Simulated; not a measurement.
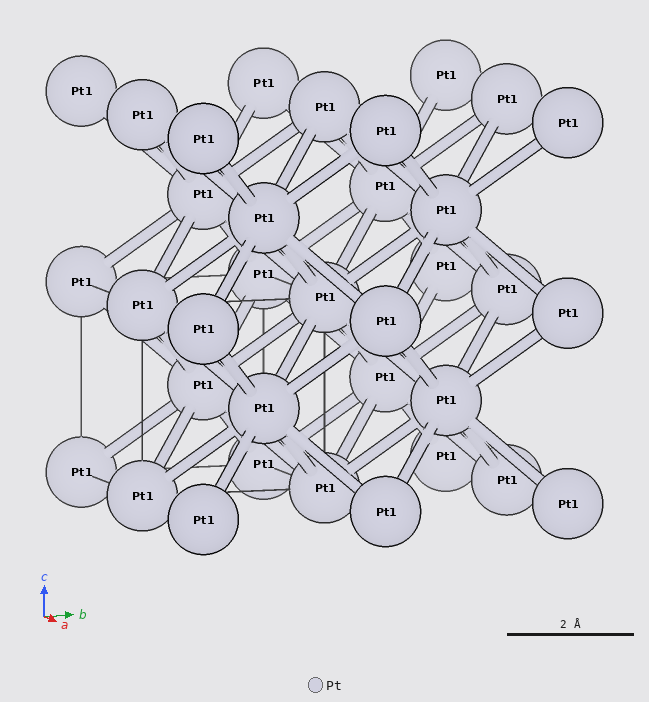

The input geometry of run A (ball-and-stick view of the cell 2 times as large as that of the calculation, set on its symmetry axes, repeated 2 × 2 × 2, seen slightly off an axis; atoms are numbered from 1 in the order of the input).

## What a change does: single-point calculation on Pt

System: Pt (1 atom in the cell).
Method of run A: DFT PBE, scalar-relativistic, plane waves, PAW, PAW set soft_1, no spin polarisation.

The structure derives from a Materials Project entry. Text and figures count atoms from 1; the logs count them from 0 in places.

**Input file, run A**
```yaml
crystal:
  lattice:
    - [-1.536193726, 1.536193726, 1.536193726]
    - [1.536193726, -1.536193726, 1.536193726]
    - [1.536193726, 1.536193726, -1.536193726]
  atoms:
    - { symbol: Pt, position: [0.0, 0.0, 0.0] }
basis:
  ecutwfc: 420
kpoints:
  mp_grid: { grid: [22, 22, 22] }
hamiltonian:
  xc: pbe
  pseudopotentials: { kind: paw, paw: { folder: soft_1 } }
scf:
  occupations: { method: gaussian, width: 0.15 }
  lower_state_search: "off"
output:
  forces: true
  stress: true
  eigenvalues: true
```

Launched with:
```bash
dft run input.yaml --threads 1 --pin off --max-ram 2048MiB --backend cpu --events-out ev --progress --plain --runs-dir out
```

Hardware: 1 thread of Arm Neoverse N1, 98 GiB of memory available, shared host.

**Output, shortened to warnings, some set-up lines, iterations and results (run A)**
```
Basis set: ecut = 420 eV, 321 PW (Γ), exchange–correlation on 36×36×36 points (8 copies of the dense FFT grid, shifted against one another)
Symmetry: 48 space group operations
k-points: 328 of 10648
Initial density: superposition of atomic densities (chi_scale 0.1, normalization cell)
[...]
SCF iter   1: F=—  HF=-12524.813581 eV  |F-HF|=—  |Δ(HF+E_count)|=         —  Δρ=8.73e-2  dr2=9.13e-1  ethr=3.10e-3  ⟨swp⟩=5.0  Hψ=21402  notcnv=0
SCF iter   2: F=—  HF=-12524.525616 eV  |F-HF|=—  |Δ(HF+E_count)|=   2.88e-1  Δρ=2.67e-2  dr2=3.18e-2  ethr=3.10e-3  ⟨swp⟩=2.4  Hψ=9823  notcnv=0  defer=22
SCF iter   3: F=—  HF=-12524.516363 eV  |F-HF|=—  |Δ(HF+E_count)|=   9.25e-3  Δρ=1.23e-2  dr2=5.75e-3  ethr=1.77e-4  ⟨swp⟩=2.7  Hψ=7455  notcnv=0  defer=22
SCF iter   4: F=—  HF=-12524.515240 eV  |F-HF|=—  |Δ(HF+E_count)|=   1.12e-3  Δρ=2.55e-3  dr2=2.28e-4  ethr=3.19e-5  ⟨swp⟩=1.0  Hψ=4242  notcnv=0  defer=22
SCF iter   5: F=—  HF=-12524.515219 eV  |F-HF|=—  |Δ(HF+E_count)|=   2.15e-5  Δρ=2.44e-4  dr2=2.42e-6  ethr=1.27e-6  ⟨swp⟩=2.0  Hψ=5770  notcnv=0  defer=22
SCF iter   6: F=—  HF=-12524.515220 eV  |F-HF|=—  |Δ(HF+E_count)|=   1.48e-6  Δρ=1.64e-5  dr2=1.13e-8  ethr=5.56e-10  ⟨swp⟩=5.4  Hψ=18703  notcnv=0
SCF iter   7: F=-12524.515220 eV  HF=-12524.515220 eV  |F-HF|=1.82e-12  |Δ(HF+E_count)|=   3.73e-9  Δρ=5.62e-7  dr2=9.28e-12  ethr=6.30e-11  ⟨swp⟩=2.0  Hψ=12753  notcnv=0
SCF 1 converged in 7 iterations: F = -12524.515220 eV  dr2 = 9.28e-12
SCF converged after 7 iterations
Free energy (F): -12524.515220 eV
Harris-Foulkes:  -12524.515220 eV  (|F-HF|=1.82e-12)
Internal energy: -12524.503636 eV  (E = F + TS)
E sigma→0 (E₀):  -12524.509428 eV
Entropy (-TS):   -0.011585 eV (-11.585 meV/atom)
Fermi energy:    24.370892 eV
--- Per-component energies (eV) ---
  E_band       = -108.872501
  E_kinetic    = 599.714338
  E_local      = -1373.582838  (includes V_loc(G=0)·N_el)
  E_nonlocal   = 204.289412
  E_hartree    = 525.809920
  E_xc         = -233.307071
  E_vxc        = -272.714822  (∫ρ·V_xc dr)
  E_paw        = -9484.302153  (= ΣΔE_a)
  E_vpaw       = -318.199532  (= ΣTr[D̂ρ^β])
  E_aug_tail   = 0.001124  (compensation charges beyond the density's cutoff)
  E_ewald      = -2763.126368
  E_smearing   = -0.011585  (= −TS)
  E_closure    = -0.000000  (closes the sum)
  Σ components = -12524.515220   (vs F -12524.515220, Δ=0.00e0)
--- Forces (eV/Å), atoms counted from 1 ---
  atom   1  Pt    -0.00000000     0.00000000    -0.00000000
  max |Σ_I F_I| component: 3.39e-32 eV/Å
--- Stress (GPa, compression-positive) ---
       26.519359       0.000000       0.000000
        0.000000      26.519359       0.000000
       -0.000000      -0.000000      26.519359
  P = ⅓ Tr σ = 26.5194 GPa (265.194 kbar)
```

The input of run B differs as follows (lines with − go, lines with + come):
```diff
-    - [-1.536193726, 1.536193726, 1.536193726]
-    - [1.536193726, -1.536193726, 1.536193726]
-    - [1.536193726, 1.536193726, -1.536193726]
+    - [-1.4367803581, 1.4367803581, 1.4367803581]
+    - [1.4367803581, -1.4367803581, 1.4367803581]
+    - [1.4367803581, 1.4367803581, -1.4367803581]
```

Predict how the results change.

With the same functional and potentials, run B lies 1256.2 meV per atom higher. The pressure goes from 26.52 to 147.17 GPa. The volume per atom goes from 14.50 to 11.86 Å³. The SCF takes 6 iterations against 7. The plane waves at Γ go from 321 to 225.

**Output, shortened to warnings, some set-up lines, iterations and results (run B)**
```
Basis set: ecut = 420 eV, 225 PW (Γ), exchange–correlation on 36×36×36 points (8 copies of the dense FFT grid, shifted against one another)
Symmetry: 48 space group operations
k-points: 328 of 10648
Initial density: superposition of atomic densities (chi_scale 0.1, normalization cell)
[...]
SCF iter   1: F=—  HF=-12523.454934 eV  |F-HF|=—  |Δ(HF+E_count)|=         —  Δρ=8.64e-2  dr2=5.85e-1  ethr=3.10e-3  ⟨swp⟩=5.0  Hψ=21707  notcnv=0
SCF iter   2: F=—  HF=-12523.262672 eV  |F-HF|=—  |Δ(HF+E_count)|=   1.92e-1  Δρ=2.89e-2  dr2=2.34e-2  ethr=3.10e-3  ⟨swp⟩=2.6  Hψ=9346  notcnv=0  defer=39
SCF iter   3: F=—  HF=-12523.259247 eV  |F-HF|=—  |Δ(HF+E_count)|=   3.42e-3  Δρ=1.20e-2  dr2=3.99e-3  ethr=1.30e-4  ⟨swp⟩=1.0  Hψ=4225  notcnv=0  defer=39
SCF iter   4: F=—  HF=-12523.258979 eV  |F-HF|=—  |Δ(HF+E_count)|=   2.69e-4  Δρ=4.18e-4  dr2=5.78e-6  ethr=2.22e-5  ⟨swp⟩=1.2  Hψ=4519  notcnv=0  defer=39
SCF iter   5: F=—  HF=-12523.258983 eV  |F-HF|=—  |Δ(HF+E_count)|=   4.49e-6  Δρ=4.65e-5  dr2=2.13e-7  ethr=3.21e-8  ⟨swp⟩=2.0  Hψ=6894  notcnv=0  defer=39
SCF iter   6: F=-12523.258983 eV  HF=-12523.258983 eV  |F-HF|=2.15e-10  |Δ(HF+E_count)|=   6.82e-8  Δρ=3.90e-6  dr2=4.10e-10  ethr=5.56e-10  ⟨swp⟩=5.5  Hψ=18471  notcnv=0
SCF 1 converged in 6 iterations: F = -12523.258983 eV  dr2 = 4.10e-10
SCF converged after 6 iterations
Free energy (F): -12523.258983 eV
Harris-Foulkes:  -12523.258983 eV  (|F-HF|=2.15e-10)
Internal energy: -12523.250757 eV  (E = F + TS)
E sigma→0 (E₀):  -12523.254870 eV
Entropy (-TS):   -0.008227 eV (-8.227 meV/atom)
Fermi energy:    31.412776 eV
--- Per-component energies (eV) ---
  E_band       = -0.415815
  E_kinetic    = 610.746878
  E_local      = -1107.013708  (includes V_loc(G=0)·N_el)
  E_nonlocal   = 206.353048
  E_hartree    = 444.028699
  E_xc         = -236.869075
  E_vxc        = -277.544069  (∫ρ·V_xc dr)
  E_paw        = -9486.185770  (= ΣΔE_a)
  E_vpaw       = -321.016712  (= ΣTr[D̂ρ^β])
  E_aug_tail   = 0.001127  (compensation charges beyond the density's cutoff)
  E_ewald      = -2954.311956
  E_smearing   = -0.008227  (= −TS)
  E_closure    = 0.000000  (closes the sum)
  Σ components = -12523.258983   (vs F -12523.258983, Δ=0.00e0)
--- Forces (eV/Å), atoms counted from 1 ---
  atom   1  Pt     0.00000000     0.00000000    -0.00000000
  max |Σ_I F_I| component: 3.49e-32 eV/Å
--- Stress (GPa, compression-positive) ---
      147.173027       0.000000       0.000000
        0.000000     147.173027      -0.000000
       -0.000000      -0.000000     147.173027
  P = ⅓ Tr σ = 147.1730 GPa (1471.730 kbar)
```

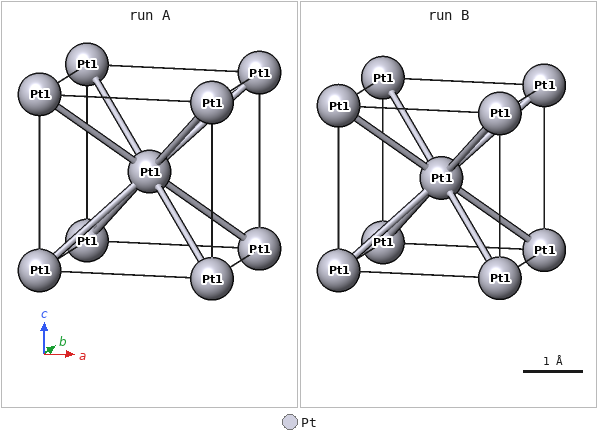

The two input geometries at one scale (ball-and-stick view of the cell 2 times as large as that of the calculation, set on its symmetry axes, seen at an oblique angle). No atom moves by more than 0.005 Å relative to the cell. The drawn cell changes as follows: a = b = c 3.072 → 2.874 Å (−6.5 %); the volume changes by −18.2 %. Among the contacts that change: Pt1–Pt1 2.661 → 2.489 Å.

**The two runs side by side**

```csv
quantity,run A,run B
outcome,converged,converged
free energy per atom (eV),−12524.5152,−12523.2590
"energy per atom, smearing taken to zero (eV)",−12524.5094,−12523.2549
gap on the mesh (eV),0.00,0.00
pressure (GPa),26.52,147.17
volume per atom (Å³),14.50,11.86
largest force (eV/Å),0.000,0.000
SCF iterations,7,6
irreducible k-points,328,328
plane waves at Γ,321,225
wall time (shared host),6.3 s,4.9 s
```

For both runs: Spin–orbit coupling is left out, which matters for Pt. For run A: The cell is under a pressure of 27 GPa at this level, so it is not at its equilibrium volume. For run B: The cell is under a pressure of 147 GPa at this level, so it is not at its equilibrium volume.
